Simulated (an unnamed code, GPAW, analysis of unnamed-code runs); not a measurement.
# Al2ZnS4: the host for defect calculations, part 2 of 2

Aim: the runs on the perfect crystal Al2ZnS4 that a defect calculation needs first.

unnamed code; plane-wave PAW DFT, PBEsol; single point of the defect-free supercell (the session's first sound run).

So far: The starting structure; Defect free supercell on its symmetric sites.

### 3. Defect free supercell relaxed from displaced atoms

This step: plane-wave PAW DFT, PBEsol; relaxation of the defect-free supercell from random displacements, a test of the host's stability (unnamed code).

pristine.rattled/input.yaml

```yaml
crystal:
  lattice:
    - [9.974044805, 0.0, 0.0]
    - [0.0, 9.974044805, 0.0]
    - [0.0, 0.0, 9.974044805]
  atoms:
    - { symbol: Al, position: [0.375, 0.375, 0.625] }
    - { symbol: Al, position: [0.375, 0.875, 0.125] }
    - { symbol: Al, position: [0.875, 0.375, 0.125] }
    - { symbol: Al, position: [0.875, 0.875, 0.625] }
    - { symbol: Al, position: [0.375, 0.125, 0.875] }
    - { symbol: Al, position: [0.375, 0.625, 0.375] }
    - { symbol: Al, position: [0.875, 0.125, 0.375] }
    - { symbol: Al, position: [0.875, 0.625, 0.875] }
    - { symbol: Al, position: [0.125, 0.125, 0.625] }
    - { symbol: Al, position: [0.125, 0.625, 0.125] }
    - { symbol: Al, position: [0.625, 0.125, 0.125] }
    - { symbol: Al, position: [0.625, 0.625, 0.625] }
    - { symbol: Al, position: [0.125, 0.375, 0.875] }
    - { symbol: Al, position: [0.125, 0.875, 0.375] }
    - { symbol: Al, position: [0.625, 0.375, 0.375] }
    - { symbol: Al, position: [0.625, 0.875, 0.875] }
    - { symbol: Zn, position: [0.25, 0.25, 0.25] }
    - { symbol: Zn, position: [0.25, 0.75, 0.75] }
    - { symbol: Zn, position: [0.75, 0.25, 0.75] }
    - { symbol: Zn, position: [0.75, 0.75, 0.25] }
    - { symbol: Zn, position: [0.0, 0.0, 0.0] }
    - { symbol: Zn, position: [0.0, 0.5, 0.5] }
    - { symbol: Zn, position: [0.5, 0.0, 0.5] }
    - { symbol: Zn, position: [0.5, 0.5, 0.0] }
    - { symbol: S, position: [0.3840668707, 0.1159331293, 0.1159331293] }
    - { symbol: S, position: [0.3840668707, 0.6159331293, 0.6159331293] }
    - { symbol: S, position: [0.8840668707, 0.1159331293, 0.6159331293] }
    - { symbol: S, position: [0.8840668707, 0.6159331293, 0.1159331293] }
    - { symbol: S, position: [0.3659331293, 0.3659331293, 0.8659331293] }
    - { symbol: S, position: [0.3659331293, 0.8659331293, 0.3659331293] }
    - { symbol: S, position: [0.8659331293, 0.3659331293, 0.3659331293] }
    - { symbol: S, position: [0.8659331293, 0.8659331293, 0.8659331293] }
    - { symbol: S, position: [0.3840668707, 0.3840668707, 0.3840668707] }
    - { symbol: S, position: [0.3840668707, 0.8840668707, 0.8840668707] }
    - { symbol: S, position: [0.8840668707, 0.3840668707, 0.8840668707] }
    - { symbol: S, position: [0.8840668707, 0.8840668707, 0.3840668707] }
    - { symbol: S, position: [0.3659331293, 0.1340668707, 0.6340668707] }
    - { symbol: S, position: [0.3659331293, 0.6340668707, 0.1340668707] }
    - { symbol: S, position: [0.8659331293, 0.1340668707, 0.1340668707] }
    - { symbol: S, position: [0.8659331293, 0.6340668707, 0.6340668707] }
    - { symbol: S, position: [0.1340668707, 0.3659331293, 0.6340668707] }
    - { symbol: S, position: [0.1340668707, 0.8659331293, 0.1340668707] }
    - { symbol: S, position: [0.6340668707, 0.3659331293, 0.1340668707] }
    - { symbol: S, position: [0.6340668707, 0.8659331293, 0.6340668707] }
    - { symbol: S, position: [0.1340668707, 0.1340668707, 0.8659331293] }
    - { symbol: S, position: [0.1340668707, 0.6340668707, 0.3659331293] }
    - { symbol: S, position: [0.6340668707, 0.1340668707, 0.3659331293] }
    - { symbol: S, position: [0.6340668707, 0.6340668707, 0.8659331293] }
    - { symbol: S, position: [0.1159331293, 0.3840668707, 0.1159331293] }
    - { symbol: S, position: [0.1159331293, 0.8840668707, 0.6159331293] }
    - { symbol: S, position: [0.6159331293, 0.3840668707, 0.6159331293] }
    - { symbol: S, position: [0.6159331293, 0.8840668707, 0.1159331293] }
    - { symbol: S, position: [0.1159331293, 0.1159331293, 0.3840668707] }
    - { symbol: S, position: [0.1159331293, 0.6159331293, 0.8840668707] }
    - { symbol: S, position: [0.6159331293, 0.1159331293, 0.8840668707] }
    - { symbol: S, position: [0.6159331293, 0.6159331293, 0.3840668707] }
basis:
  ecutwfc: 420
  xc_grid: 2
hamiltonian:
  xc: pbesol
kpoints:
  mp_grid: { grid: [1, 1, 1], shift: [0.25, 0.25, 0.25] }
scf:
  occupations: { method: fermi_dirac, width: 0.01 }
  max_iter: 80
output:
  forces: true
relax:
  f_tol: 0.01
  max_steps: 120
  random_displacement: { amplitude: 0.08, seed: 2371 }
```

The run is started by

```console
$ dft run input.yaml --threads 8 --pin off --max-ram 14131MiB --backend cpu --events-out ev --progress --plain --runs-dir out
```

Numbers of over 12 decimals in the logs are rounded to 6 here.

The program printed:

```text
[... repeated set-up lines and file paths are left out, and long positions are rounded to six places ...]
[...]
Crystal: 56 atoms, lattice volume = 992.234 Å³
Basis set: ecut = 420 eV, 19381 PW (Γ), exchange–correlation on 144×144×144 points (8 copies of the dense FFT grid, shifted against one another)
Bands: 224, of which v1, the nominal top of the filled ones, is band 168 counted from 1 (167 counted from 0)
Symmetry: 1 space group operations
k-points: 1
[...]
SCF iter   1: F=—  HF=-63014.719026 eV  |F-HF|=—  |Δ(HF+E_count)|=         —  Δρ=5.05e-3  dr2=3.09e-1  ethr=1.77e-3  ⟨swp⟩=8.0  Hψ=1060  notcnv=0  defer=36
[...]
SCF iter   8: F=-63014.627618 eV  HF=-63014.627617 eV  |F-HF|=3.11e-7  |Δ(HF+E_count)|=   3.03e-6  Δρ=6.26e-6  dr2=3.95e-7  ethr=7.44e-10  ⟨swp⟩=2.0  Hψ=704  notcnv=0
SCF 1 converged in 8 iterations: F = -63014.627618 eV  dr2 = 3.95e-7
[...]
relax step   1: F+E_penalty+E_count = -63014.62761751 eV  Δ(F+E_penalty+E_count) = +0.000e0 eV  max|allowed force component| = 1.380e0 eV/Å  Δτ_max = 0.0000 Å  (8 SCF iters, dr2 threshold 2.50e-6 eV, accepted)
[... the SCF cycles and remarks between the steps are left out from here to the last step ...]
relax step   2: F+E_penalty+E_count = -63016.04741974 eV  Δ(F+E_penalty+E_count) = -1.420e0 eV  max|allowed force component| = 5.523e-1 eV/Å  Δτ_max = 0.1280 Å  (6 SCF iters, dr2 threshold 1.00e-4 eV, accepted)
relax step   3: F+E_penalty+E_count = -63016.49333321 eV  Δ(F+E_penalty+E_count) = -4.459e-1 eV  max|allowed force component| = 3.597e-2 eV/Å  Δτ_max = 0.1149 Å  (6 SCF iters, dr2 threshold 1.91e-5 eV, accepted)
relax step   4: F+E_penalty+E_count = -63016.48837495 eV  Δ(F+E_penalty+E_count) = +4.958e-3 eV  max|allowed force component| = 7.957e-2 eV/Å  Δτ_max = 0.0130 Å  (7 SCF iters, rejected (line search))
relax step   5: F+E_penalty+E_count = -63016.49501676 eV  Δ(F+E_penalty+E_count) = -1.684e-3 eV  max|allowed force component| = 1.427e-2 eV/Å  Δτ_max = 0.0064 Å  (6 SCF iters, accepted)
SCF iter   1: F=—  HF=-63016.493894 eV  |F-HF|=—  |Δ(HF+E_count)|=         —  Δρ=1.74e-4  dr2=1.67e-4  ethr=4.29e-7  ⟨swp⟩=3.0  Hψ=442  notcnv=0  defer=51
[...]
SCF iter   5: F=-63016.495232 eV  HF=-63016.495232 eV  |F-HF|=2.12e-8  |Δ(HF+E_count)|=   4.44e-7  Δρ=1.79e-6  dr2=3.05e-8  ethr=2.98e-11  ⟨swp⟩=2.0  Hψ=705  notcnv=0
SCF 6 converged in 5 iterations: F = -63016.495232 eV  dr2 = 3.05e-8
relax step   6: F+E_penalty+E_count = -63016.49523220 eV  Δ(F+E_penalty+E_count) = -2.154e-4 eV  max|allowed force component| = 5.627e-3 eV/Å  Δτ_max = 0.0034 Å  (5 SCF iters, accepted)
SCF converged after 5 iterations
Free energy (F): -63016.495232 eV
[...]
Internal energy: -63016.495232 eV  (E = F + TS)
E sigma→0 (E₀):  -63016.495232 eV
Fermi energy:    7.521425 eV
[...]
--- Forces (eV/Å), atoms counted from 1 ---
  atom   1  Al    -0.00228150    -0.00052801     0.00097852
  atom   2  Al     0.00047055     0.00368617     0.00326344
  atom   3  Al     0.00058227    -0.00211004     0.00051499
  atom   4  Al     0.00161188    -0.00090509     0.00141559
  atom   5  Al     0.00155050     0.00174752    -0.00485451
  atom   6  Al     0.00048873     0.00052847    -0.00562646
  atom   7  Al     0.00075297     0.00322768     0.00146432
  atom   8  Al     0.00010312     0.00105595     0.00278622
  atom   9  Al     0.00017742    -0.00558061    -0.00131323
  atom  10  Al    -0.00330624     0.00028287    -0.00319383
  atom  11  Al     0.00102403     0.00141450    -0.00098426
  atom  12  Al     0.00048012     0.00072721    -0.00175423
  atom  13  Al     0.00092673     0.00048114    -0.00191549
  atom  14  Al    -0.00409755    -0.00211341     0.00138522
  atom  15  Al    -0.00085110    -0.00149044    -0.00250124
  atom  16  Al    -0.00521078     0.00032377    -0.00143502
  atom  17  Zn    -0.00161066    -0.00182197    -0.00170789
  atom  18  Zn     0.00251265    -0.00213135    -0.00164486
  atom  19  Zn     0.00109565     0.00218989    -0.00180206
  atom  20  Zn    -0.00229361    -0.00079567    -0.00223856
  atom  21  Zn     0.00124680     0.00055101    -0.00083052
  atom  22  Zn     0.00191303     0.00171628     0.00162174
  atom  23  Zn     0.00189462     0.00015097     0.00020435
  atom  24  Zn     0.00204999     0.00230798     0.00204133
  atom  25  S      0.00134071    -0.00188645     0.00137014
  atom  26  S      0.00057238    -0.00061154     0.00206897
  atom  27  S      0.00129410    -0.00006463    -0.00072431
  atom  28  S      0.00260525    -0.00098949    -0.00050715
  atom  29  S     -0.00192921    -0.00122191    -0.00221846
  atom  30  S     -0.00029672    -0.00156791    -0.00106628
  atom  31  S     -0.00143822    -0.00104396    -0.00114454
  atom  32  S      0.00121897    -0.00017780    -0.00053584
  atom  33  S      0.00211703     0.00151479     0.00238346
  atom  34  S      0.00194875    -0.00007303     0.00157571
  atom  35  S     -0.00058599    -0.00047853    -0.00020826
  atom  36  S      0.00197952     0.00031314     0.00186362
  atom  37  S     -0.00224439     0.00191357     0.00244151
  atom  38  S     -0.00168686     0.00013766     0.00146022
  atom  39  S     -0.00183240     0.00068092     0.00006518
  atom  40  S     -0.00023654    -0.00007638    -0.00184330
  atom  41  S      0.00120336    -0.00006935     0.00099820
  atom  42  S      0.00126560    -0.00268209     0.00115450
  atom  43  S      0.00173391    -0.00142381     0.00202623
  atom  44  S     -0.00100101     0.00041744    -0.00022178
  atom  45  S      0.00090202     0.00130299    -0.00002150
  atom  46  S      0.00128339     0.00128157    -0.00096590
  atom  47  S      0.00040606     0.00035241    -0.00159243
  atom  48  S     -0.00185833    -0.00152913     0.00122760
  atom  49  S     -0.00050698     0.00112826     0.00045441
  atom  50  S     -0.00139598     0.00382940    -0.00136030
  atom  51  S     -0.00011249     0.00143364    -0.00064334
  atom  52  S     -0.00113317     0.00022291    -0.00012009
  atom  53  S      0.00034254    -0.00061607     0.00193872
  atom  54  S     -0.00048831    -0.00019468     0.00180402
  atom  55  S     -0.00172742    -0.00277482     0.00382228
  atom  56  S     -0.00099171     0.00001216     0.00266204
  max |Σ_I F_I| component: 2.59e-5 eV/Å
--- Relaxed structure (6 steps of the walk, 5 accepted, 0 SCFs on fresh bases) ---
  F+E_penalty+E_count = -63016.49523220 eV   max|allowed force component| = 5.627e-3 eV/Å
  atoms:
    - { symbol: Al, position: [0.374917, 0.374681, 0.625189] }
    - { symbol: Al, position: [0.374900, 0.874598, 0.125089] }
    - { symbol: Al, position: [0.874834, 0.374758, 0.125180] }
    - { symbol: Al, position: [0.874877, 0.874713, 0.625130] }
    - { symbol: Al, position: [0.374827, 0.124645, 0.875255] }
    - { symbol: Al, position: [0.374869, 0.624698, 0.375303] }
    - { symbol: Al, position: [0.874845, 0.124638, 0.375141] }
    - { symbol: Al, position: [0.874915, 0.624670, 0.875145] }
    - { symbol: Al, position: [0.124862, 0.124790, 0.625185] }
    - { symbol: Al, position: [0.124938, 0.624678, 0.125259] }
    - { symbol: Al, position: [0.624843, 0.124685, 0.125211] }
    - { symbol: Al, position: [0.624882, 0.624685, 0.625228] }
    - { symbol: Al, position: [0.124875, 0.374669, 0.875232] }
    - { symbol: Al, position: [0.124990, 0.874762, 0.375160] }
    - { symbol: Al, position: [0.624900, 0.374721, 0.375227] }
    - { symbol: Al, position: [0.625002, 0.874710, 0.875210] }
    - { symbol: Zn, position: [0.250513, 0.250333, 0.250812] }
    - { symbol: Zn, position: [0.250390, 0.750343, 0.750820] }
    - { symbol: Zn, position: [0.750474, 0.250237, 0.750838] }
    - { symbol: Zn, position: [0.750526, 0.750295, 0.250834] }
    - { symbol: Zn, position: [-0.000773, -0.000918, -0.000378] }
    - { symbol: Zn, position: [-0.000775, 0.499053, 0.499556] }
    - { symbol: Zn, position: [0.499245, -0.000920, 0.499610] }
    - { symbol: Zn, position: [0.499252, 0.499055, -0.000483] }
    - { symbol: S, position: [0.383686, 0.115612, 0.116129] }
    - { symbol: S, position: [0.383706, 0.615648, 0.616167] }
    - { symbol: S, position: [0.883696, 0.115642, 0.616109] }
    - { symbol: S, position: [0.883717, 0.615663, 0.116122] }
    - { symbol: S, position: [0.365525, 0.365309, 0.865845] }
    - { symbol: S, position: [0.365571, 0.865345, 0.365802] }
    - { symbol: S, position: [0.865523, 0.365324, 0.365826] }
    - { symbol: S, position: [0.865567, 0.865334, 0.865809] }
    - { symbol: S, position: [0.384236, 0.384047, 0.384546] }
    - { symbol: S, position: [0.384268, 0.884024, 0.884495] }
    - { symbol: S, position: [0.884240, 0.384041, 0.884541] }
    - { symbol: S, position: [0.884274, 0.884047, 0.384498] }
    - { symbol: S, position: [0.366044, 0.133738, 0.634257] }
    - { symbol: S, position: [0.366088, 0.633717, 0.134274] }
    - { symbol: S, position: [0.866030, 0.133776, 0.134237] }
    - { symbol: S, position: [0.866058, 0.633756, 0.634248] }
    - { symbol: S, position: [0.133937, 0.365889, 0.634256] }
    - { symbol: S, position: [0.133957, 0.865873, 0.134226] }
    - { symbol: S, position: [0.633900, 0.365867, 0.134239] }
    - { symbol: S, position: [0.633965, 0.865855, 0.634244] }
    - { symbol: S, position: [0.133901, 0.133727, 0.866356] }
    - { symbol: S, position: [0.133934, 0.633763, 0.366391] }
    - { symbol: S, position: [0.633914, 0.133758, 0.366379] }
    - { symbol: S, position: [0.633978, 0.633765, 0.866358] }
    - { symbol: S, position: [0.115813, 0.383520, 0.116146] }
    - { symbol: S, position: [0.115829, 0.883545, 0.616108] }
    - { symbol: S, position: [0.615836, 0.383514, 0.616164] }
    - { symbol: S, position: [0.615856, 0.883523, 0.116132] }
    - { symbol: S, position: [0.115808, 0.115672, 0.384000] }
    - { symbol: S, position: [0.115838, 0.615619, 0.884047] }
    - { symbol: S, position: [0.615809, 0.115641, 0.884014] }
    - { symbol: S, position: [0.615833, 0.615636, 0.384034] }
```

The job ended after 47 s (8 threads of Arm Neoverse N1, shared host; peak memory 1.5 GiB; 5.8 min of CPU time).

The steps of the relaxation:

| step | energy less that of the first step (eV) | largest force component (eV/Å) |
| --- | --- | --- |
| 1 | 0.0000 | 1.3804 |
| 2 | -1.4198 | 0.5523 |
| 3 | -1.8657 | 0.0360 |
| 4 | -1.8608 | 0.0796 |
| 5 | -1.8674 | 0.0143 |
| 6 | -1.8676 | 0.0056 |

Relaxation step 4 was tried and not accepted.

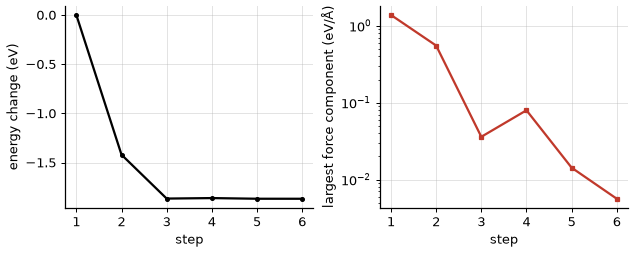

Energy and largest force along the relaxation.

The atoms that moved most (Å, from the sites as typed, ahead of the random displacement, the mean shift of all atoms taken out):

| atom | dx | dy | dz | length |
| --- | --- | --- | --- | --- |
| Zn24 | -0.006 | -0.006 | -0.007 | 0.011 |
| Zn22 | -0.007 | -0.006 | -0.006 | 0.011 |
| Zn17 | 0.006 | 0.006 | 0.006 | 0.011 |
| Zn20 | 0.006 | 0.006 | 0.006 | 0.011 |
| Zn21 | -0.007 | -0.006 | -0.006 | 0.011 |
| Zn23 | -0.006 | -0.006 | -0.006 | 0.011 |
| Zn18 | 0.005 | 0.006 | 0.006 | 0.010 |
| Zn19 | 0.006 | 0.005 | 0.006 | 0.010 |

The relaxation ends 33 meV an atom lower than the displaced start, with a largest force component of 0.0056 eV/Å.

### 4. Summary of results

```
symmetric supercell less the displaced and relaxed one : 0.003 eV
```

**Reading.** The energy fell by 1.868 eV from the randomly displaced start; against the sites as typed, Zn24 ends farthest off, by 0.01 Å, once the mean shift is taken out. The displaced cell ends within 0.01 eV of the symmetric one, so no lower structure shows in this supercell. All at zero temperature.

[Logs are printed without paths, hosts, clocks, repeated set-up lines and the standing remarks that a program may print on its own settings, such as how far it seeks lower states.]

[Hosts, paths, dates, database ids (printed as entryN), source tags and the programs' standing remarks are cut or masked in the printed files.]

[Runs of the host that timed out are not shown.]

[For some hosts the program warned that the k-mesh of the response run may be too coarse for force constants and the static dielectric constant; such warnings are not always shown.]
